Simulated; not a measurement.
# LuSbO4: what a guessed cell relaxes into, part 2 of 3

The task: take a trial cell of LuSbO4 to zero force and stress.

DFT PBE, scalar-relativistic, plane waves, PAW. Earlier steps stand in the parts before.

## (3) Rough relaxation on the coarse mesh

File input.yaml:

```yaml
crystal:
  lattice:
    - [0.0, 3.42638303, 3.42638303]
    - [3.42638303, 0.0, 3.42638303]
    - [3.42638303, 3.42638303, 0.0]
  atoms:
    - { symbol: Lu, position: [0.0, 0.0, 0.0] }
    - { symbol: Sb, position: [0.75, 0.75, 0.75] }
    - { symbol: O, position: [0.87154898, 0.37615034, 0.37615034] }
    - { symbol: O, position: [0.37615034, 0.37615034, 0.37615034] }
    - { symbol: O, position: [0.37615034, 0.87154898, 0.37615034] }
    - { symbol: O, position: [0.37615034, 0.37615034, 0.87154898] }
basis:
  ecutwfc: 420
kpoints:
  mp_grid: { grid: [4, 4, 4] }
hamiltonian:
  xc: pbe
scf:
  occupations: { method: gaussian, width: 0.1 }
  lower_state_search: "off"
output:
  forces: true
  stress: true
  eigenvalues: true
relax:
  adjacent_minimum: "off"
  f_tol: 0.04
  max_steps: 70
  cell: { stress_tol: 0.4 }
```

Started as:

```sh
$ dft run input.yaml --threads 1 --pin off --max-ram 2048MiB --backend cpu --events-out ev --progress --plain --runs-dir out
```

Log:

```text
Warning: RAYON_NUM_THREADS=1 ignored (pool sized by the plan → 1); use --threads N
Engine: dft, x86_64-unknown-linux-gnu
Pseudopotentials: kind: paw
Pseudopotential: Lu, paw, valence charge 25, recommended cutoff 420 eV (normal), Lu.paw
Pseudopotential: Sb, paw, valence charge 15, recommended cutoff 420 eV (normal), Sb.paw
Pseudopotential: O, paw, valence charge 6, recommended cutoff 420 eV (normal), O.paw
Functional definition: PBE
  parameter kappa = 0.804
  parameter beta = 0.06672455060314922
  exchange = pbe_x(kappa = kappa, mu = beta*pi^2/3)
  correlation = pbe_c(beta = beta)
Crystal: 6 atoms, lattice volume = 80.452 Å³
Basis set: ecut = 420 eV, 1591 PW (Γ), exchange–correlation on 72×72×72 points (8 copies of the dense FFT grid, shifted against one another)
Bands: 39, of which v1, the nominal top of the filled ones, is band 32 counted from 1 (31 counted from 0)
Symmetry: 24 space group operations
Space group: F-43m (ITA 216), of the structure as read, at distance tolerance 4.3e-5 Å
k-points: 8 of 64 (time reversal used)
Non-local potential: Lu, projectors of the file, l = 0: 3, l = 1: 2, l = 2: 2, l = 3: 3
Non-local potential: Sb, projectors of the file, l = 0: 2, l = 1: 2, l = 2: 2, l = 3: 2
Non-local potential: O, projectors of the file, l = 0: 2, l = 1: 2, l = 2: 1
PAW form: soft (Blöchl's): semilocal exchange-correlation on the pseudo side does not see the compensation charge
PAW one-centre angular grid: Lu, 590 points (default); XC on 64 Gauss nodes
PAW one-centre angular grid: Sb, 590 points (default); XC on 64 Gauss nodes
PAW one-centre angular grid: O, 110 points (default); XC on 64 Gauss nodes
Initial density: superposition of atomic densities (neutral atoms: chi_scale 0, normalization atom), corrected by the library's trained network
Initial wavefunctions: pseudopotential atomic-orbital guess
Functional: x = pbe(κ = 0.804, μ = 0.2195149727645171), c = pbe(β = 0.06672455060314922)
SCF iter   1: F=—  HF=-23475.241137 eV  |F-HF|=—  |Δ(HF+E_count)|=         —  Δρ=2.03e-2  dr2=5.68e-1  ethr=1.77e-3  ⟨swp⟩=6.1  Hψ=1350  notcnv=0
preconditioner: auto → Kerker (q_TF=auto, 2.626 Å⁻¹)  [metal: Δε(μ)=0.061 eV  Ē_g=14.377 eV  σ=0.100 eV  W_gap=0.33  n_scr=26 (ndim 8)  ℏωp=32.6 eV  f_vac=0.000  D(μ)=9.82/eV (n_scr^D=136)]
SCF iter   2: F=—  HF=-23475.197504 eV  |F-HF|=—  |Δ(HF+E_count)|=   4.36e-2  Δρ=7.78e-3  dr2=1.25e-1  ethr=8.87e-4  ⟨swp⟩=1.9  Hψ=522  notcnv=0
SCF iter   3: F=—  HF=-23475.183610 eV  |F-HF|=—  |Δ(HF+E_count)|=   1.39e-2  Δρ=2.71e-3  dr2=7.78e-3  ethr=1.96e-4  ⟨swp⟩=1.6  Hψ=396  notcnv=0  defer=1
SCF iter   4: F=—  HF=-23475.185212 eV  |F-HF|=—  |Δ(HF+E_count)|=   1.60e-3  Δρ=1.50e-3  dr2=1.59e-3  ethr=1.22e-5  ⟨swp⟩=2.5  Hψ=571  notcnv=0  defer=2
SCF iter   5: F=—  HF=-23475.182168 eV  |F-HF|=—  |Δ(HF+E_count)|=   3.04e-3  Δρ=4.20e-4  dr2=9.03e-5  ethr=2.49e-6  ⟨swp⟩=3.0  Hψ=692  notcnv=0  defer=4
SCF iter   6: F=—  HF=-23475.182204 eV  |F-HF|=—  |Δ(HF+E_count)|=   3.68e-5  Δρ=9.20e-5  dr2=7.89e-6  ethr=1.41e-7  ⟨swp⟩=2.0  Hψ=554  notcnv=0  defer=4
SCF iter   7: F=—  HF=-23475.182201 eV  |F-HF|=—  |Δ(HF+E_count)|=   3.68e-6  Δρ=2.83e-5  dr2=7.53e-7  ethr=1.23e-8  ⟨swp⟩=2.6  Hψ=664  notcnv=0  defer=4
SCF iter   8: F=—  HF=-23475.182201 eV  |F-HF|=—  |Δ(HF+E_count)|=   2.34e-7  Δρ=1.22e-5  dr2=1.24e-7  ethr=1.56e-10  ⟨swp⟩=11.9  Hψ=1988  notcnv=0
SCF iter   9: F=-23475.182201 eV  HF=-23475.182201 eV  |F-HF|=3.72e-8  |Δ(HF+E_count)|=   1.13e-7  Δρ=5.65e-6  dr2=3.13e-8  ethr=1.56e-10  ⟨swp⟩=5.6  Hψ=1400  notcnv=0
SCF 1 converged in 9 iterations: F = -23475.182201 eV  dr2 = 3.13e-8
relax step   1: F+E_penalty+E_count = -23475.18220078 eV  Δ(F+E_penalty+E_count) = +0.000e0 eV  max|allowed force component| = 2.397e-1 eV/Å  Δτ_max = 0.0000 Å  P = -8.564 GPa  Ω = 80.452 Å³  (9 SCF iters, dr2 threshold 1.00e-7 eV, accepted)
Crystal: 6 atoms, lattice volume = 69.251 Å³
Basis set: ecut = 420 eV, 1363 PW (Γ), exchange–correlation on 72×72×72 points (8 copies of the dense FFT grid, shifted against one another)
Initial density: handed on by an earlier stage of this run
Initial wavefunctions: those handed on with the density
iter 1 solved again at ethr=1.78e-3 eV; its pass at ethr=3.10e-3 eV (dr2=1.14e0 eV) is discarded
SCF iter   1: F=—  HF=-23475.512161 eV  |F-HF|=—  |Δ(HF+E_count)|=         —  Δρ=2.89e-2  dr2=1.14e0  ethr=1.78e-3  ⟨swp⟩=1.9  Hψ=2114  notcnv=0
preconditioner: auto → Kerker (q_TF=auto, 2.693 Å⁻¹)  [metal: Δε(μ)=0.041 eV  Ē_g=14.935 eV  σ=0.100 eV  W_gap=0.23  n_scr=14 (ndim 8)  ℏωp=35.1 eV  f_vac=0.000  D(μ)=7.76/eV (n_scr^D=112)]
SCF iter   2: F=—  HF=-23475.393724 eV  |F-HF|=—  |Δ(HF+E_count)|=   1.18e-1  Δρ=1.34e-2  dr2=3.18e-1  ethr=1.78e-3  ⟨swp⟩=2.0  Hψ=332  notcnv=0
SCF iter   3: F=—  HF=-23475.344202 eV  |F-HF|=—  |Δ(HF+E_count)|=   4.95e-2  Δρ=4.16e-3  dr2=2.03e-2  ethr=4.98e-4  ⟨swp⟩=2.0  Hψ=576  notcnv=0  defer=9
SCF iter   4: F=—  HF=-23475.339294 eV  |F-HF|=—  |Δ(HF+E_count)|=   4.91e-3  Δρ=3.87e-3  dr2=5.40e-3  ethr=3.18e-5  ⟨swp⟩=3.0  Hψ=728  notcnv=0  defer=9
SCF iter   5: F=—  HF=-23475.335823 eV  |F-HF|=—  |Δ(HF+E_count)|=   3.47e-3  Δρ=1.31e-3  dr2=1.13e-3  ethr=8.44e-6  ⟨swp⟩=3.0  Hψ=619  notcnv=0  defer=7
SCF iter   6: F=—  HF=-23475.335806 eV  |F-HF|=—  |Δ(HF+E_count)|=   1.68e-5  Δρ=5.59e-4  dr2=1.70e-4  ethr=1.77e-6  ⟨swp⟩=2.0  Hψ=539  notcnv=0  defer=7
SCF iter   7: F=—  HF=-23475.335799 eV  |F-HF|=—  |Δ(HF+E_count)|=   6.88e-6  Δρ=1.40e-4  dr2=1.31e-5  ethr=2.66e-7  ⟨swp⟩=2.2  Hψ=507  notcnv=0  defer=7
SCF iter   8: F=—  HF=-23475.335796 eV  |F-HF|=—  |Δ(HF+E_count)|=   3.88e-6  Δρ=2.92e-5  dr2=1.17e-6  ethr=2.04e-8  ⟨swp⟩=2.4  Hψ=592  notcnv=0  defer=7
SCF iter   9: F=-23475.335795 eV  HF=-23475.335795 eV  |F-HF|=1.38e-7  |Δ(HF+E_count)|=   2.63e-7  Δρ=7.76e-6  dr2=6.87e-8  ethr=9.37e-10  ⟨swp⟩=12.2  Hψ=1891  notcnv=0
SCF 2 converged in 9 iterations: F = -23475.335795 eV  dr2 = 6.87e-8
relax step   2: F+E_penalty+E_count = -23475.33579520 eV  Δ(F+E_penalty+E_count) = -1.536e-1 eV  max|allowed force component| = 1.057e-1 eV/Å  Δτ_max = 0.0439 Å  P = +8.730 GPa  Ω = 69.251 Å³  energy of the carried Pulay correction = +5.019e-2 eV  (9 SCF iters, dr2 threshold 6.00e-7 eV, accepted)
Crystal: 6 atoms, lattice volume = 69.753 Å³
iter 1 solved again at ethr=4.75e-6 eV; its pass at ethr=3.10e-3 eV (dr2=3.04e-3 eV) is discarded
SCF iter   1: F=—  HF=-23475.361575 eV  |F-HF|=—  |Δ(HF+E_count)|=         —  Δρ=1.49e-3  dr2=2.99e-3  ethr=4.75e-6  ⟨swp⟩=2.0  Hψ=1480  notcnv=0
preconditioner: auto → Kerker (q_TF=auto, 2.689 Å⁻¹)  [metal: Δε(μ)=0.083 eV  Ē_g=14.864 eV  σ=0.100 eV  W_gap=0.40  n_scr=14 (ndim 8)  ℏωp=35.0 eV  f_vac=0.000  D(μ)=5.41/eV (n_scr^D=58)]
SCF iter   2: F=—  HF=-23475.361247 eV  |F-HF|=—  |Δ(HF+E_count)|=   3.28e-4  Δρ=7.23e-4  dr2=9.11e-4  ethr=4.67e-6  ⟨swp⟩=1.0  Hψ=312  notcnv=0
SCF iter   3: F=—  HF=-23475.361130 eV  |F-HF|=—  |Δ(HF+E_count)|=   1.17e-4  Δρ=2.81e-4  dr2=7.84e-5  ethr=1.42e-6  ⟨swp⟩=2.0  Hψ=435  notcnv=0
SCF iter   4: F=—  HF=-23475.361077 eV  |F-HF|=—  |Δ(HF+E_count)|=   5.28e-5  Δρ=2.41e-4  dr2=2.03e-5  ethr=1.22e-7  ⟨swp⟩=3.0  Hψ=633  notcnv=0
SCF iter   5: F=—  HF=-23475.361075 eV  |F-HF|=—  |Δ(HF+E_count)|=   1.93e-6  Δρ=5.56e-5  dr2=3.63e-6  ethr=3.17e-8  ⟨swp⟩=2.0  Hψ=569  notcnv=0
SCF iter   6: F=-23475.361074 eV  HF=-23475.361074 eV  |F-HF|=5.29e-8  |Δ(HF+E_count)|=   7.37e-7  Δρ=1.66e-5  dr2=1.79e-7  ethr=9.37e-10  ⟨swp⟩=6.9  Hψ=2057  notcnv=0
SCF 3 converged in 6 iterations: F = -23475.361074 eV  dr2 = 1.79e-7
relax step   3: F+E_penalty+E_count = -23475.36107433 eV  Δ(F+E_penalty+E_count) = -2.528e-2 eV  max|allowed force component| = 6.381e-2 eV/Å  Δτ_max = 0.0038 Å  P = +7.596 GPa  Ω = 69.753 Å³  energy of the carried Pulay correction = +4.778e-2 eV  (6 SCF iters, dr2 threshold 6.00e-7 eV, accepted)
Crystal: 6 atoms, lattice volume = 73.624 Å³
Basis set: ecut = 420 eV, 1459 PW (Γ), exchange–correlation on 72×72×72 points (8 copies of the dense FFT grid, shifted against one another)
iter 1 solved again at ethr=2.00e-4 eV; its pass at ethr=3.10e-3 eV (dr2=1.28e-1 eV) is discarded
SCF iter   1: F=—  HF=-23475.457569 eV  |F-HF|=—  |Δ(HF+E_count)|=         —  Δρ=8.49e-3  dr2=1.27e-1  ethr=2.00e-4  ⟨swp⟩=2.0  Hψ=1901  notcnv=0
preconditioner: auto → Kerker (q_TF=auto, 2.665 Å⁻¹)  [metal: Δε(μ)=0.049 eV  Ē_g=14.644 eV  σ=0.100 eV  W_gap=0.27  n_scr=14 (ndim 8)  ℏωp=34.1 eV  f_vac=0.000  D(μ)=5.52/eV (n_scr^D=58)]
SCF iter   2: F=—  HF=-23475.443609 eV  |F-HF|=—  |Δ(HF+E_count)|=   1.40e-2  Δρ=4.45e-3  dr2=4.14e-2  ethr=1.99e-4  ⟨swp⟩=1.0  Hψ=312  notcnv=0
SCF iter   3: F=—  HF=-23475.436467 eV  |F-HF|=—  |Δ(HF+E_count)|=   7.14e-3  Δρ=1.61e-3  dr2=2.98e-3  ethr=6.47e-5  ⟨swp⟩=2.0  Hψ=435  notcnv=0
SCF iter   4: F=—  HF=-23475.435520 eV  |F-HF|=—  |Δ(HF+E_count)|=   9.47e-4  Δρ=1.53e-3  dr2=1.05e-3  ethr=4.65e-6  ⟨swp⟩=3.0  Hψ=659  notcnv=0
SCF iter   5: F=—  HF=-23475.435212 eV  |F-HF|=—  |Δ(HF+E_count)|=   3.08e-4  Δρ=4.67e-4  dr2=1.75e-4  ethr=1.64e-6  ⟨swp⟩=3.2  Hψ=655  notcnv=0
SCF iter   6: F=—  HF=-23475.435207 eV  |F-HF|=—  |Δ(HF+E_count)|=   4.87e-6  Δρ=2.12e-4  dr2=3.44e-5  ethr=2.73e-7  ⟨swp⟩=2.2  Hψ=505  notcnv=0
SCF iter   7: F=—  HF=-23475.435202 eV  |F-HF|=—  |Δ(HF+E_count)|=   5.16e-6  Δρ=3.95e-5  dr2=2.60e-6  ethr=5.37e-8  ⟨swp⟩=2.0  Hψ=490  notcnv=0
SCF iter   8: F=-23475.435201 eV  HF=-23475.435201 eV  |F-HF|=3.01e-7  |Δ(HF+E_count)|=   8.04e-7  Δρ=1.26e-5  dr2=1.86e-7  ethr=9.37e-10  ⟨swp⟩=10.8  Hψ=1915  notcnv=0
SCF 4 converged in 8 iterations: F = -23475.435201 eV  dr2 = 1.86e-7
relax step   4: F+E_penalty+E_count = -23475.43520107 eV  Δ(F+E_penalty+E_count) = -7.413e-2 eV  max|allowed force component| = 3.158e-2 eV/Å  Δτ_max = 0.0002 Å  P = +0.377 GPa  Ω = 73.624 Å³  energy of the carried Pulay correction = +2.972e-2 eV  (8 SCF iters, dr2 threshold 6.00e-7 eV, accepted)
Basis set: ecut = 420 eV, 1459 PW (Γ), exchange–correlation on 64×64×64 points (8 copies of the dense FFT grid, shifted against one another)
Initial wavefunctions: pseudopotential atomic-orbital guess (no wavefunctions were taken with the density)
iter 1 solved again at ethr=1.07e-7 eV; its pass at ethr=3.10e-3 eV (dr2=6.86e-5 eV) is discarded
SCF iter   1: F=—  HF=-23475.416238 eV  |F-HF|=—  |Δ(HF+E_count)|=         —  Δρ=5.95e-4  dr2=4.38e-5  ethr=1.07e-7  ⟨swp⟩=4.5  Hψ=2509  notcnv=0
preconditioner: auto → Kerker (q_TF=auto, 2.665 Å⁻¹)  [metal: Δε(μ)=0.075 eV  Ē_g=14.663 eV  σ=0.100 eV  W_gap=0.40  n_scr=14 (ndim 8)  ℏωp=34.1 eV  f_vac=0.000  D(μ)=6.45/eV (n_scr^D=64)]
SCF iter   2: F=—  HF=-23475.416294 eV  |F-HF|=—  |Δ(HF+E_count)|=   5.64e-5  Δρ=2.96e-4  dr2=8.50e-6  ethr=6.84e-8  ⟨swp⟩=2.6  Hψ=507  notcnv=0
SCF iter   3: F=—  HF=-23475.416324 eV  |F-HF|=—  |Δ(HF+E_count)|=   2.96e-5  Δρ=5.98e-5  dr2=8.07e-7  ethr=1.33e-8  ⟨swp⟩=2.1  Hψ=602  notcnv=0
SCF iter   4: F=—  HF=-23475.416321 eV  |F-HF|=—  |Δ(HF+E_count)|=   2.53e-6  Δρ=3.17e-5  dr2=3.22e-7  ethr=1.26e-9  ⟨swp⟩=3.0  Hψ=722  notcnv=0
SCF iter   5: F=—  HF=-23475.416321 eV  |F-HF|=—  |Δ(HF+E_count)|=   1.09e-7  Δρ=8.68e-6  dr2=3.57e-8  ethr=5.04e-10  ⟨swp⟩=2.1  Hψ=549  notcnv=0
SCF iter   6: F=-23475.416321 eV  HF=-23475.416321 eV  |F-HF|=3.47e-9  |Δ(HF+E_count)|=   4.35e-9  Δρ=1.53e-6  dr2=3.52e-9  ethr=6.00e-12  ⟨swp⟩=6.4  Hψ=2044  notcnv=0
SCF 5 converged in 6 iterations: F = -23475.416321 eV  dr2 = 3.52e-9
relax step   5: F+E_penalty+E_count = -23475.41632140 eV  Δ(F+E_penalty+E_count) = +1.888e-2 eV  max|allowed force component| = 3.198e-2 eV/Å  Δτ_max = 0.0000 Å  P = -0.061 GPa  Ω = 73.624 Å³  stress off target by 6.13e-2 GPa  SCF on the basis re-selected at this cell (its energy is not comparable with the rows above)  (6 SCF iters)
basis re-selected at this cell: Δ(F+E_penalty+E_count) = +1.888e-2 eV, ΔP = -0.438 GPa vs the last step (what re-selecting the basis moved, of the pressure what is left beyond the Pulay correction that the steps carried, after the strain that the cell walked since its last selection, with what the two solves' SCF thresholds leave and, on support functions, any second-order correction that the steps lacked; it is no measure of the basis error at this ecutwfc). The dense FFT grid was sized anew with the basis: this SCF ran on 32×32×32 points, the steps before it on 36×36×36, so part of this shift can come from that change (see relax.cell in the input reference). This SCF's stress stands 6.13e-2 GPa from its target on what of the cell is left free (relax.cell.stress_tol is 4.00e-1 GPa) and its largest allowed force component is 3.20e-2 eV/Å (relax.f_tol is 4.00e-2 eV/Å): within both
SCF converged after 6 iterations
Free energy (F): -23475.416321 eV
Harris-Foulkes:  -23475.416321 eV  (|F-HF|=3.47e-9)
Internal energy: -23475.384135 eV  (E = F + TS)
E sigma→0 (E₀):  -23475.400228 eV
Entropy (-TS):   -0.032187 eV (-5.364 meV/atom)
Fermi energy:    12.586217 eV
--- Per-component energies (eV) ---
  E_band       = -67.709487
  E_kinetic    = 1305.962562
  E_local      = -8707.193366  (includes V_loc(G=0)·N_el)
  E_nonlocal   = 1130.230349
  E_hartree    = 3600.010690
  E_xc         = -647.658679
  E_vxc        = -725.614775  (∫ρ·V_xc dr)
  E_paw        = -12572.442429  (= ΣΔE_a)
  E_vpaw       = -271.124889  (= ΣTr[D̂ρ^β])
  E_aug_tail   = 0.008999  (compensation charges beyond the density's cutoff)
  E_ewald      = -7584.302261
  E_smearing   = -0.032187  (= −TS)
  E_closure    = -0.000000  (closes the sum)
  Σ components = -23475.416321   (vs F -23475.416321, Δ=0.00e0)
--- Forces (eV/Å), atoms counted from 1 ---
  atom   1  Lu    -0.00000000     0.00000000     0.00000000
  atom   2  Sb     0.00000000    -0.00000000    -0.00000000
  atom   3  O      0.03197566    -0.03197566    -0.03197566
  atom   4  O      0.03197566     0.03197566     0.03197566
  atom   5  O     -0.03197566     0.03197566    -0.03197566
  atom   6  O     -0.03197566    -0.03197566     0.03197566
  max |Σ_I F_I| component: 1.67e-16 eV/Å
--- Stress (GPa, compression-positive) ---
       -0.061263       0.000000       0.000000
        0.000000      -0.061263      -0.000000
        0.000000       0.000000      -0.061263
  P = ⅓ Tr σ = -0.0613 GPa (-0.613 kbar)
--- Band table (eV; the first three rows and the last of 8) ---
  k-point 0: bands = ["-44.0065", "-17.4001", "-17.4001", "-17.4001", "-17.3459", "-17.3459", "-14.6487", "-14.6487", "-14.6487", "-6.7861", "-3.8875", "-3.8875", "-3.8875", "3.5305", "6.8266", "6.8514", "6.8514", "6.8514", "7.2505", "7.2505", "7.2505", "7.3300", "7.3541", "7.3541", "7.3541", "8.2338", "8.2338", "12.1007", "12.1007", "12.1007", "12.2916", "12.2916", "12.2916", "13.4575", "13.4575", "13.4575", "17.8630", "17.8630", "19.0934"]
  k-point 1: bands = ["-44.0063", "-17.3970", "-17.3970", "-17.3900", "-17.3463", "-17.3463", "-14.6882", "-14.6544", "-14.6544", "-6.4638", "-4.2878", "-3.9064", "-3.9064", "3.0762", "6.9733", "6.9733", "6.9892", "7.2458", "7.2458", "7.2522", "7.2867", "7.3847", "7.3847", "7.3872", "8.4822", "8.5597", "8.5597", "11.2424", "11.2424", "11.5500", "12.1152", "12.4552", "12.7617", "12.7617", "13.4521", "13.4521", "17.4887", "17.4887", "18.4586"]
  k-point 2: bands = ["-44.0061", "-17.3942", "-17.3942", "-17.3794", "-17.3466", "-17.3466", "-14.7279", "-14.6600", "-14.6600", "-5.9666", "-4.8589", "-3.9257", "-3.9257", "2.8410", "7.0402", "7.0402", "7.2228", "7.2405", "7.2405", "7.2538", "7.2552", "7.4782", "7.5630", "7.5630", "9.0903", "9.0903", "9.6126", "10.1746", "10.1746", "10.8152", "12.1289", "12.6699", "13.0209", "13.0209", "13.7161", "13.7161", "16.8721", "17.0289", "17.0289"]
  k-point 7: bands = ["-44.0060", "-17.3904", "-17.3886", "-17.3770", "-17.3486", "-17.3460", "-14.7089", "-14.6916", "-14.6797", "-5.4621", "-5.2723", "-4.0105", "-3.9712", "2.6353", "6.8123", "7.1239", "7.2251", "7.2318", "7.2358", "7.2367", "7.2665", "7.2765", "7.7984", "8.4369", "9.4805", "9.5924", "9.6667", "9.8173", "10.4883", "10.9995", "11.2957", "12.4584", "12.5306", "12.6061", "13.9710", "14.5230", "16.4152", "17.1439", "17.2781"]
--- Relaxed structure (4 steps of the walk, 4 accepted, 1 SCFs on fresh bases) ---
  F+E_penalty+E_count = -23475.41632140 eV   max|allowed force component| = 3.198e-2 eV/Å   (the final SCF, on the basis selected at the relaxed cell)
  cell:  # Å, volume = 73.6241 Å³
    - [2.8156072437571094e-33, 3.3265706569771734, 3.3265706569771734]
    - [3.3265706569771734, -4.986888838789157e-33, 3.3265706569771734]
    - [3.3265706569771734, 3.3265706569771734, -1.9806189793982512e-33]
  atoms:
    - { symbol: Lu, position: [5.791284376928156e-19, -9.525789328015049e-20, -6.00223611291188e-19] }
    - { symbol: Sb, position: [0.75, 0.75, 0.75] }
    - { symbol: O, position: [0.8817370472586019, 0.3727543175804659, 0.37275431758046584] }
    - { symbol: O, position: [0.3727543175804659, 0.3727543175804659, 0.3727543175804659] }
    - { symbol: O, position: [0.3727543175804659, 0.8817370472586019, 0.37275431758046584] }
    - { symbol: O, position: [0.3727543175804659, 0.3727543175804659, 0.8817370472586019] }
```

Run time: 16 s. Hardware: 1 thread of Intel Xeon Platinum 8259CL at 2.50GHz (Skylake/Cascade Lake), shared host; peak memory 0.42 GiB.

The steps of the relaxation:

```
step  E - E(step 1) (eV/cell)  largest force component (eV/Å)  pressure (GPa)  volume (Å³)
   1                   0.0000                          0.2397           -8.56        80.45
   2                  -0.1536                          0.1057            8.73        69.25
   3                  -0.1789                          0.0638            7.60        69.75
   4                  -0.2530                          0.0316            0.38        73.62
   5                  -0.2341                          0.0320           -0.06        73.62
```

Step 1 is the start. Step 5 repeats the geometry before it on a plane-wave basis chosen anew for that cell, so its energy need not be comparable with the rows above.

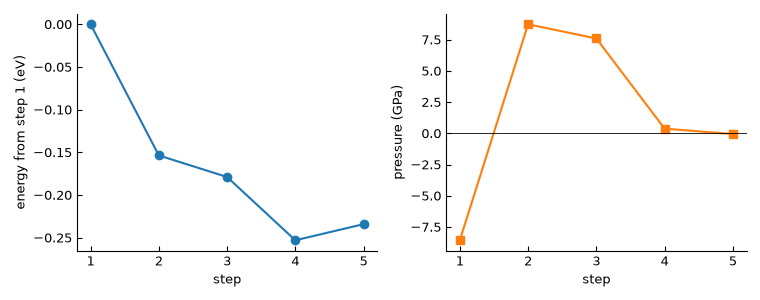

Energy and pressure along the relaxation.

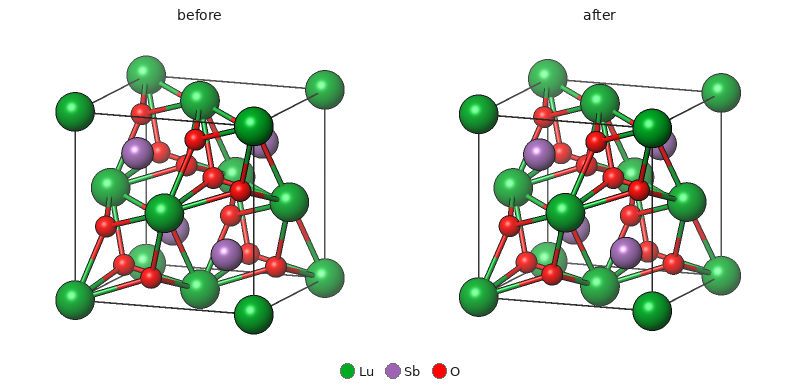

The structure before (left) and after (right) the relaxation, drawn at the same scale.

Lengths and angles in the start's conventional setting:

|  | before | after | change |
| --- | --- | --- | --- |
| a (Å) | 6.853 | 6.653 | -2.9 % |
| b (Å) | 6.853 | 6.653 | -2.9 % |
| c (Å) | 6.853 | 6.653 | -2.9 % |
| volume (Å³/atom) | 13.41 | 12.27 | -8.5 % |
| shortest distance (Å) | 2.401 | 2.310 | -3.8 % |
| space group (0.01 Å) | F-43m | F-43m | same |

Forces and stress were held to the start's 24 operations: a distortion of lower symmetry was not tested.

(Part 2 of 3 ends here.)
